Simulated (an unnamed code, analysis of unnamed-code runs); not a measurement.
# Li vacancy with H in LiTaO3: local vibrational mode, PBE

Aim: the local vibrational mode of the Li vacancy with H in LiTaO3, to be set beside the measurement. Set-up: PBE, 80-site cell, PBE lattice, 420 eV, k: the single point 1/4 1/4 1/4, anharmonic cut along the mode. The model is a cell of 80 host atoms with 1 Li taken out and 1 H put in. The frequencies come from force constants among the defect atom and its neighbours, with the masses of the isotopes named.

What was measured. O-H stretch, 1H: 3475 cm⁻¹, by FT-IR absorption (“Optical Properties of Mg, Fe, Co-Doped Near-Stoichiometric LiTaO3 Single Crystals”, 2012, pmc:5448910). The runs below try to reproduce this.

Calculated with the unnamed code; plane-wave PAW DFT, PBE; relaxation of all atoms of a defect supercell.

**1. Set-up**

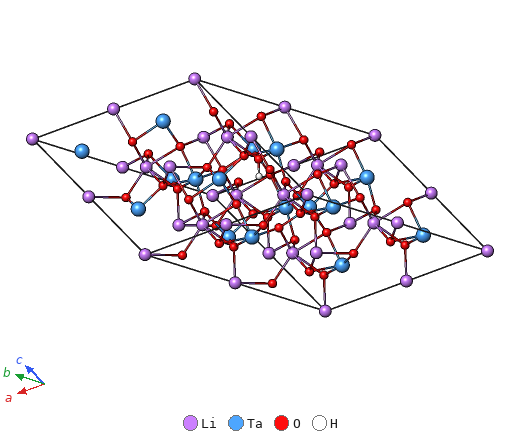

The cell as given, from a free direction (lithium purple, tantalum blue, oxygen red, hydrogen white). Bonds to atoms that aren't drawn are left out. Some periodic images of atoms are drawn too.

The cell holds 80 atoms: 15 Li, 16 Ta, 48 O and 1 H. Its edges and angles: a = 11.049 Å, b = 11.049 Å, c = 11.049 Å, α = 56.1°, β = 56.1°, γ = 56.1°. It derives from LiTaO3 (space group R3c). Nearest the centre at fractional (0.608, 0.608, 0.607): H80 at 1.08 Å, O65 at 2.07 Å, O56 at 2.08 Å, O37 at 2.08 Å, O68 at 2.28 Å, O39 at 2.28 Å, O60 at 2.29 Å, Ta3 at 3.00 Å.

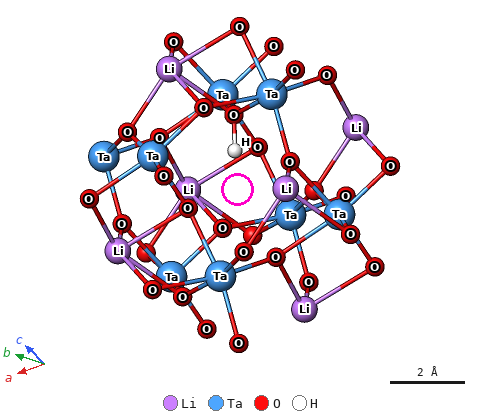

The atoms within 5 Å of the centre. A ring marks the centre wherever it is empty.

The host's primitive cell comes from a first run (plane-wave PAW DFT, PBE; relaxation of the host's cell and atoms): vectors of 5.525, 5.525 and 5.525 Å. That is 10.83 Å³ an atom, 2.5 % over the diffraction cell's volume. The supercell is built on it.

**2. Relaxation, charge 0**

Every later number rests on the structure around the defect, so the atoms are relaxed at the host's lattice first.

Contents of relax/input.yaml:

```yaml
relax:
  f_tol: 0.01
  max_steps: 80
  random_displacement: { amplitude: 0.02, seed: 925 }
crystal:
  lattice:
    - [5.19154989, 2.99734269, 9.28150887]
    - [-5.19154989, 2.99734269, 9.28150887]
    - [0.0, -5.99468548, 9.28150883]
  atoms:
    - { symbol: Li, position: [0.358739675, 0.358739675, 0.358739675] }
    - { symbol: Li, position: [0.108739675, 0.108739675, 0.108739675] }
    - { symbol: Ta, position: [0.499806677, 0.499806677, 0.499806677] }
    - { symbol: Ta, position: [0.249806677, 0.249806677, 0.249806677] }
    - { symbol: O, position: [0.136613302, 0.318760619, 0.440529728] }
    - { symbol: O, position: [0.318760619, 0.440529728, 0.136613302] }
    - { symbol: O, position: [0.440529728, 0.136613302, 0.318760619] }
    - { symbol: O, position: [0.190529728, 0.068760619, 0.386613302] }
    - { symbol: O, position: [0.386613302, 0.190529728, 0.068760619] }
    - { symbol: O, position: [0.068760619, 0.386613302, 0.190529728] }
    - { symbol: Li, position: [0.358739675, 0.358739675, 0.858739675] }
    - { symbol: Li, position: [0.108739675, 0.108739675, 0.608739675] }
    - { symbol: Ta, position: [0.499806677, 0.499806677, 0.999806677] }
    - { symbol: Ta, position: [0.249806677, 0.249806677, 0.749806677] }
    - { symbol: O, position: [0.136613302, 0.318760619, 0.940529728] }
    - { symbol: O, position: [0.318760619, 0.440529728, 0.636613302] }
    - { symbol: O, position: [0.440529728, 0.136613302, 0.818760619] }
    - { symbol: O, position: [0.190529728, 0.068760619, 0.886613302] }
    - { symbol: O, position: [0.386613302, 0.190529728, 0.568760619] }
    - { symbol: O, position: [0.068760619, 0.386613302, 0.690529728] }
    - { symbol: Li, position: [0.358739675, 0.858739675, 0.358739675] }
    - { symbol: Li, position: [0.108739675, 0.608739675, 0.108739675] }
    - { symbol: Ta, position: [0.499806677, 0.999806677, 0.499806677] }
    - { symbol: Ta, position: [0.249806677, 0.749806677, 0.249806677] }
    - { symbol: O, position: [0.136613302, 0.818760619, 0.440529728] }
    - { symbol: O, position: [0.318760619, 0.940529728, 0.136613302] }
    - { symbol: O, position: [0.440529728, 0.636613302, 0.318760619] }
    - { symbol: O, position: [0.190529728, 0.568760619, 0.386613302] }
    - { symbol: O, position: [0.386613302, 0.690529728, 0.068760619] }
    - { symbol: O, position: [0.068760619, 0.886613302, 0.190529728] }
    - { symbol: Li, position: [0.358739675, 0.858739675, 0.858739675] }
    - { symbol: Li, position: [0.108739675, 0.608739675, 0.608739675] }
    - { symbol: Ta, position: [0.499806677, 0.999806677, 0.999806677] }
    - { symbol: Ta, position: [0.249806677, 0.749806677, 0.749806677] }
    - { symbol: O, position: [0.136613302, 0.818760619, 0.940529728] }
    - { symbol: O, position: [0.318760619, 0.940529728, 0.636613302] }
    - { symbol: O, position: [0.440529728, 0.636613302, 0.818760619] }
    - { symbol: O, position: [0.190529728, 0.568760619, 0.886613302] }
    - { symbol: O, position: [0.386613302, 0.690529728, 0.568760619] }
    - { symbol: O, position: [0.068760619, 0.886613302, 0.690529728] }
    - { symbol: Li, position: [0.858739675, 0.358739675, 0.358739675] }
    - { symbol: Li, position: [0.608739675, 0.108739675, 0.108739675] }
    - { symbol: Ta, position: [0.999806677, 0.499806677, 0.499806677] }
    - { symbol: Ta, position: [0.749806677, 0.249806677, 0.249806677] }
    - { symbol: O, position: [0.636613302, 0.318760619, 0.440529728] }
    - { symbol: O, position: [0.818760619, 0.440529728, 0.136613302] }
    - { symbol: O, position: [0.940529728, 0.136613302, 0.318760619] }
    - { symbol: O, position: [0.690529728, 0.068760619, 0.386613302] }
    - { symbol: O, position: [0.886613302, 0.190529728, 0.068760619] }
    - { symbol: O, position: [0.568760619, 0.386613302, 0.190529728] }
    - { symbol: Li, position: [0.858739675, 0.358739675, 0.858739675] }
    - { symbol: Li, position: [0.608739675, 0.108739675, 0.608739675] }
    - { symbol: Ta, position: [0.999806677, 0.499806677, 0.999806677] }
    - { symbol: Ta, position: [0.749806677, 0.249806677, 0.749806677] }
    - { symbol: O, position: [0.636613302, 0.318760619, 0.940529728] }
    - { symbol: O, position: [0.818760619, 0.440529728, 0.636613302] }
    - { symbol: O, position: [0.940529728, 0.136613302, 0.818760619] }
    - { symbol: O, position: [0.690529728, 0.068760619, 0.886613302] }
    - { symbol: O, position: [0.886613302, 0.190529728, 0.568760619] }
    - { symbol: O, position: [0.568760619, 0.386613302, 0.690529728] }
    - { symbol: Li, position: [0.858739675, 0.858739675, 0.358739675] }
    - { symbol: Li, position: [0.608739675, 0.608739675, 0.108739675] }
    - { symbol: Ta, position: [0.999806677, 0.999806677, 0.499806677] }
    - { symbol: Ta, position: [0.749806677, 0.749806677, 0.249806677] }
    - { symbol: O, position: [0.636613302, 0.818760619, 0.440529728] }
    - { symbol: O, position: [0.818760619, 0.940529728, 0.136613302] }
    - { symbol: O, position: [0.940529728, 0.636613302, 0.318760619] }
    - { symbol: O, position: [0.690529728, 0.568760619, 0.386613302] }
    - { symbol: O, position: [0.886613302, 0.690529728, 0.068760619] }
    - { symbol: O, position: [0.568760619, 0.886613302, 0.190529728] }
    - { symbol: Li, position: [0.858739675, 0.858739675, 0.858739675] }
    - { symbol: Ta, position: [0.999806677, 0.999806677, 0.999806677] }
    - { symbol: Ta, position: [0.749806677, 0.749806677, 0.749806677] }
    - { symbol: O, position: [0.636613302, 0.818760619, 0.940529728] }
    - { symbol: O, position: [0.818760619, 0.940529728, 0.636613302] }
    - { symbol: O, position: [0.940529728, 0.636613302, 0.818760619] }
    - { symbol: O, position: [0.690529728, 0.568760619, 0.886613302] }
    - { symbol: O, position: [0.886613302, 0.690529728, 0.568760619] }
    - { symbol: O, position: [0.568760619, 0.886613302, 0.690529728] }
    - { symbol: H, position: [0.522608728, 0.623428302, 0.717613619] }
basis:
  ecutwfc: 420
  xc_grid: 2
hamiltonian:
  xc: pbe
kpoints:
  mp_grid: { grid: [1, 1, 1], shift: [0.25, 0.25, 0.25] }
scf:
  occupations: { method: fermi_dirac, width: 0.01 }
  max_iter: 120
output:
  forces: true
checkpoint:
  write: "../relax.run"
  compress: false
  write_wavefunctions: true
  write_every: 100000
```

The run is started by

```sh
> dft run input.yaml --threads 2 --pin off --max-ram 4710MiB --backend cpu --events-out ev --progress --plain --runs-dir out
```

Numbers of over 12 decimals in the logs are rounded to 6 here.

What it wrote:

```text
[... repeated set-up lines and file paths are left out, and long positions are rounded to six places ...]
Engine: dft, aarch64-unknown-linux-gnu
Pseudopotentials: kind: paw
Pseudopotential: Li, paw, valence charge 3, recommended cutoff 420 eV (normal), Li.paw
Pseudopotential: Ta, paw, valence charge 13, recommended cutoff 420 eV (normal), Ta.paw
Pseudopotential: O, paw, valence charge 6, recommended cutoff 420 eV (normal), O.paw
Pseudopotential: H, paw, valence charge 1, recommended cutoff 420 eV (normal), H.paw
Functional definition: PBE
  parameter kappa = 0.804
  parameter beta = 0.066725
  exchange = pbe_x(kappa = kappa, mu = beta*pi^2/3)
  correlation = pbe_c(beta = beta)
Crystal: 80 atoms, lattice volume = 866.569 Å³
Basis set: ecut = 420 eV, 16993 PW (Γ), exchange–correlation on 150×150×150 points (8 copies of the dense FFT grid, shifted against one another)
Bands: 351, of which v1, the nominal top of the filled ones, is band 271 counted from 1 (270 counted from 0)
Symmetry: 1 space group operations
k-points: 1
Non-local potential: Li, projectors of the file, l = 0: 3, l = 1: 2, l = 2: 1
Non-local potential: Ta, projectors of the file, l = 0: 3, l = 1: 2, l = 2: 2, l = 3: 1
Non-local potential: O, projectors of the file, l = 0: 2, l = 1: 2, l = 2: 1
Non-local potential: H, projectors of the file, l = 0: 2, l = 1: 1
PAW form: soft (Blöchl's): semilocal exchange-correlation on the pseudo side does not see the compensation charge
PAW one-centre angular grid: Li, 110 points (default); XC on 64 Gauss nodes
PAW one-centre angular grid: Ta, 590 points (default); XC on 64 Gauss nodes
PAW one-centre angular grid: O, 110 points (default); XC on 64 Gauss nodes
PAW one-centre angular grid: H, 110 points (default); XC on 64 Gauss nodes
Initial density: superposition of atomic densities (neutral atoms: chi_scale 0, normalization atom), corrected by the library's trained network
Initial wavefunctions: pseudopotential atomic-orbital guess
Functional: x = pbe(κ = 0.804, μ = 0.219515), c = pbe(β = 0.066725)
SCF iter   1: F=—  HF=-189333.830988 eV  |F-HF|=—  |Δ(HF+E_count)|=         —  Δρ=1.82e-3  dr2=1.97e-2  ethr=1.77e-3  ⟨swp⟩=6.0  Hψ=1318  notcnv=0  defer=62
preconditioner: auto → Resta (q_TF=auto, 2.523 Å⁻¹)  ε∞=5.0  [insulator: Δε(μ)=3.535 eV  Ē_g=12.349 eV  σ=0.010 eV  W_gap=1.00  n_scr=234 (ndim 8)  ℏωp=24.7 eV  f_vac=0.022  D(μ)=0.00/eV (n_scr^D=0)  ε∞_Penn≈5.0]
SCF iter   2: F=—  HF=-189333.835545 eV  |F-HF|=—  |Δ(HF+E_count)|=   4.56e-3  Δρ=9.62e-4  dr2=4.41e-3  ethr=3.63e-6  ⟨swp⟩=3.0  Hψ=682  notcnv=0  defer=75
SCF iter   3: F=—  HF=-189333.840549 eV  |F-HF|=—  |Δ(HF+E_count)|=   5.00e-3  Δρ=4.30e-4  dr2=1.46e-3  ethr=8.14e-7  ⟨swp⟩=2.0  Hψ=473  notcnv=0  defer=75
SCF iter   4: F=—  HF=-189333.841039 eV  |F-HF|=—  |Δ(HF+E_count)|=   4.90e-4  Δρ=1.10e-4  dr2=1.10e-4  ethr=2.70e-7  ⟨swp⟩=2.0  Hψ=468  notcnv=0  defer=75
SCF iter   5: F=—  HF=-189333.841088 eV  |F-HF|=—  |Δ(HF+E_count)|=   4.89e-5  Δρ=5.70e-5  dr2=2.68e-5  ethr=2.04e-8  ⟨swp⟩=3.0  Hψ=469  notcnv=0  defer=75
SCF iter   6: F=—  HF=-189333.841092 eV  |F-HF|=—  |Δ(HF+E_count)|=   4.46e-6  Δρ=2.16e-5  dr2=3.68e-6  ethr=4.95e-9  ⟨swp⟩=3.0  Hψ=470  notcnv=0  defer=75
SCF iter   7: F=-189333.841094 eV  HF=-189333.841095 eV  |F-HF|=2.80e-7  |Δ(HF+E_count)|=   2.51e-6  Δρ=1.13e-5  dr2=1.05e-6  ethr=4.61e-10  ⟨swp⟩=4.0  Hψ=1041  notcnv=0
SCF 1 converged in 7 iterations: F = -189333.841094 eV  dr2 = 1.05e-6
  greatest PAW one-centre occupation: 1.000 electrons in one spin orbital (limit 2), on the Li atom at site 30 (counted from 0), in its partial waves of l = 0
relax step   1: F+E_penalty+E_count = -189333.84109424 eV  Δ(F+E_penalty+E_count) = +0.000e0 eV  max|allowed force component| = 2.779e0 eV/Å  Δτ_max = 0.0000 Å  (7 SCF iters, dr2 threshold 2.50e-6 eV, accepted)
[... the SCF cycles and remarks between the steps are left out from here to the last step ...]
relax step   2: F+E_penalty+E_count = -189334.72576543 eV  Δ(F+E_penalty+E_count) = -8.847e-1 eV  max|allowed force component| = 1.266e0 eV/Å  Δτ_max = 0.1982 Å  (7 SCF iters, dr2 threshold 1.00e-4 eV, accepted)
relax step   3: F+E_penalty+E_count = -189334.82799120 eV  Δ(F+E_penalty+E_count) = -1.022e-1 eV  max|allowed force component| = 6.957e-1 eV/Å  Δτ_max = 0.0841 Å  (5 SCF iters, dr2 threshold 1.00e-4 eV, accepted)
relax step   4: F+E_penalty+E_count = -189334.88433806 eV  Δ(F+E_penalty+E_count) = -5.635e-2 eV  max|allowed force component| = 2.456e-1 eV/Å  Δτ_max = 0.2000 Å  (6 SCF iters, dr2 threshold 1.00e-4 eV, accepted)
relax step   5: F+E_penalty+E_count = -189334.90661372 eV  Δ(F+E_penalty+E_count) = -2.228e-2 eV  max|allowed force component| = 3.332e-1 eV/Å  Δτ_max = 0.1512 Å  (6 SCF iters, dr2 threshold 7.51e-6 eV, accepted)
relax step   6: F+E_penalty+E_count = -189334.91340949 eV  Δ(F+E_penalty+E_count) = -6.796e-3 eV  max|allowed force component| = 1.745e-1 eV/Å  Δτ_max = 0.0429 Å  (5 SCF iters, dr2 threshold 1.38e-5 eV, accepted)
relax step   7: F+E_penalty+E_count = -189334.89600757 eV  Δ(F+E_penalty+E_count) = +1.740e-2 eV  max|allowed force component| = 2.270e-1 eV/Å  Δτ_max = 0.0377 Å  (7 SCF iters, dr2 threshold 8.35e-6 eV, rejected (line search))
relax step   8: F+E_penalty+E_count = -189334.91717492 eV  Δ(F+E_penalty+E_count) = -3.765e-3 eV  max|allowed force component| = 3.901e-2 eV/Å  Δτ_max = 0.0188 Å  (8 SCF iters, accepted)
relax step   9: F+E_penalty+E_count = -189334.91739428 eV  Δ(F+E_penalty+E_count) = -2.194e-4 eV  max|allowed force component| = 1.880e-2 eV/Å  Δτ_max = 0.0158 Å  (7 SCF iters, accepted)
relax step  10: F+E_penalty+E_count = -189334.91765517 eV  Δ(F+E_penalty+E_count) = -2.609e-4 eV  max|allowed force component| = 1.219e-2 eV/Å  Δτ_max = 0.0084 Å  (7 SCF iters, accepted)
SCF iter   1: F=—  HF=-189334.917534 eV  |F-HF|=—  |Δ(HF+E_count)|=         —  Δρ=7.53e-5  dr2=3.68e-5  ethr=6.64e-8  ⟨swp⟩=4.0  Hψ=763  notcnv=0  defer=75
SCF iter   2: F=—  HF=-189334.917696 eV  |F-HF|=—  |Δ(HF+E_count)|=   1.62e-4  Δρ=3.98e-5  dr2=9.17e-6  ethr=6.79e-9  ⟨swp⟩=1.0  Hψ=404  notcnv=0  defer=75
SCF iter   3: F=—  HF=-189334.917695 eV  |F-HF|=—  |Δ(HF+E_count)|=   4.41e-7  Δρ=2.01e-5  dr2=3.38e-6  ethr=1.69e-9  ⟨swp⟩=2.0  Hψ=468  notcnv=0  defer=75
SCF iter   4: F=—  HF=-189334.917695 eV  |F-HF|=—  |Δ(HF+E_count)|=   5.24e-7  Δρ=4.24e-6  dr2=1.71e-7  ethr=6.24e-10  ⟨swp⟩=2.0  Hψ=417  notcnv=0  defer=75
SCF iter   5: F=-189334.917695 eV  HF=-189334.917695 eV  |F-HF|=9.66e-9  |Δ(HF+E_count)|=   2.29e-8  Δρ=1.77e-6  dr2=2.63e-8  ethr=1.85e-11  ⟨swp⟩=4.0  Hψ=938  notcnv=0
SCF 11 converged in 5 iterations: F = -189334.917695 eV  dr2 = 2.63e-8
relax step  11: F+E_penalty+E_count = -189334.91769469 eV  Δ(F+E_penalty+E_count) = -3.952e-5 eV  max|allowed force component| = 3.681e-3 eV/Å  Δτ_max = 0.0014 Å  (5 SCF iters, accepted)
NSCF: frozen V_eff on 1 k-points
the band table was solved once a step of the walk had ended and its energy, with any forces and stress, was formed, with the checks that follow a solve (1427 applications of the Hamiltonian). They found nothing against the state; [...]
SCF converged after 5 iterations
Free energy (F): -189334.917695 eV
Harris-Foulkes:  -189334.917695 eV  (|F-HF|=9.66e-9)
Internal energy: -189334.917695 eV  (E = F + TS)
E sigma→0 (E₀):  -189334.917695 eV
Fermi energy:    9.278784 eV
--- Per-component energies (eV) ---
  E_band       = -4861.904712
  E_kinetic    = 14567.254949
  E_local      = -32570.644082  (includes V_loc(G=0)·N_el)
  E_nonlocal   = 2032.736829
  E_hartree    = 11411.969930
  E_xc         = -7202.949392
  E_vxc        = -7995.788904  (∫ρ·V_xc dr)
  E_paw        = -142255.575505  (= ΣΔE_a)
  E_vpaw       = -3719.525133  (= ΣTr[D̂ρ^β])
  E_aug_tail   = 0.119752  (compensation charges beyond the density's cutoff)
  E_ewald      = -35317.830176
  E_smearing   = -0.000000  (= −TS)
  E_closure    = -0.000000  (closes the sum)
  Σ components = -189334.917695   (vs F -189334.917695, Δ=0.00e0)
--- Forces (eV/Å), atoms counted from 1 ---
  atom   1  Li     0.00069113    -0.00056876     0.00054108
  atom   2  Li    -0.00026305    -0.00034865     0.00000270
  [... 10 atoms left out ...]
  atom  13  Ta     0.00368084     0.00134957     0.00006790
  [... 20 atoms left out ...]
  atom  34  Ta     0.00105935     0.00053858     0.00088194
  [... 1 atom left out ...]
  atom  36  O     -0.00072816     0.00111381     0.00022502
  atom  37  O      0.00028087    -0.00086388     0.00029484
  [... 1 atom left out ...]
  atom  39  O     -0.00018470     0.00022543    -0.00049308
  [... 16 atoms left out ...]
  atom  56  O     -0.00019408     0.00148417     0.00026736
  [... 3 atoms left out ...]
  atom  60  O      0.00008572     0.00078353     0.00100078
  [... 4 atoms left out ...]
  atom  65  O      0.00065860    -0.00009794     0.00038614
  [... 2 atoms left out ...]
  atom  68  O     -0.00000248     0.00013583     0.00004059
  [... 11 atoms left out ...]
  atom  80  H      0.00061137     0.00053379     0.00029242
  max |Σ_I F_I| component: 6.43e-5 eV/Å
--- Band table (eV) ---
  k-point 0: bands = ["-59.8375", "-59.7880", "-59.7629", "-59.7189", [... 343 left out ...] "17.4816", "17.4990", "17.5468", "17.5835"]
--- Relaxed structure (11 steps of the walk, 10 accepted, 0 SCFs on fresh bases) ---
  F+E_penalty+E_count = -189334.91769469 eV   max|allowed force component| = 3.681e-3 eV/Å
  atoms:
    - { symbol: Li, position: [0.351825, 0.355261, 0.370062] }
    - { symbol: Li, position: [0.113345, 0.106632, 0.104229] }
    [... 10 atoms left out ...]
    - { symbol: Ta, position: [0.503137, 0.488211, 1.017308] }
    [... 20 atoms left out ...]
    - { symbol: Ta, position: [0.244785, 0.753716, 0.744987] }
    [... 1 atom left out ...]
    - { symbol: O, position: [0.318285, 0.940244, 0.634106] }
    - { symbol: O, position: [0.449564, 0.636587, 0.811594] }
    [... 1 atom left out ...]
    - { symbol: O, position: [0.379417, 0.693109, 0.567513] }
    [... 16 atoms left out ...]
    - { symbol: O, position: [0.824274, 0.432461, 0.641677] }
    [... 3 atoms left out ...]
    - { symbol: O, position: [0.565245, 0.382515, 0.692700] }
    [... 4 atoms left out ...]
    - { symbol: O, position: [0.639039, 0.826617, 0.432305] }
    [... 2 atoms left out ...]
    - { symbol: O, position: [0.691421, 0.565767, 0.381856] }
    [... 11 atoms left out ...]
    - { symbol: H, position: [0.544060, 0.627527, 0.718604] }
```

It took 5.5 min on 2 threads of Arm Neoverse V1, shared host; peak memory 2 GiB.

[end of part 1 of 2]

[Logs are printed without paths, hosts, clocks, repeated set-up lines and the standing remarks that a program may print on its own settings, such as how far it seeks lower states.]

[Hosts, paths, dates, database ids (printed as entryN), source tags and the programs' standing remarks are cut or masked in the printed files.]

[For some hosts the program warned that the k-mesh of the response run may be too coarse for force constants and the static dielectric constant; such warnings are not shown here.]
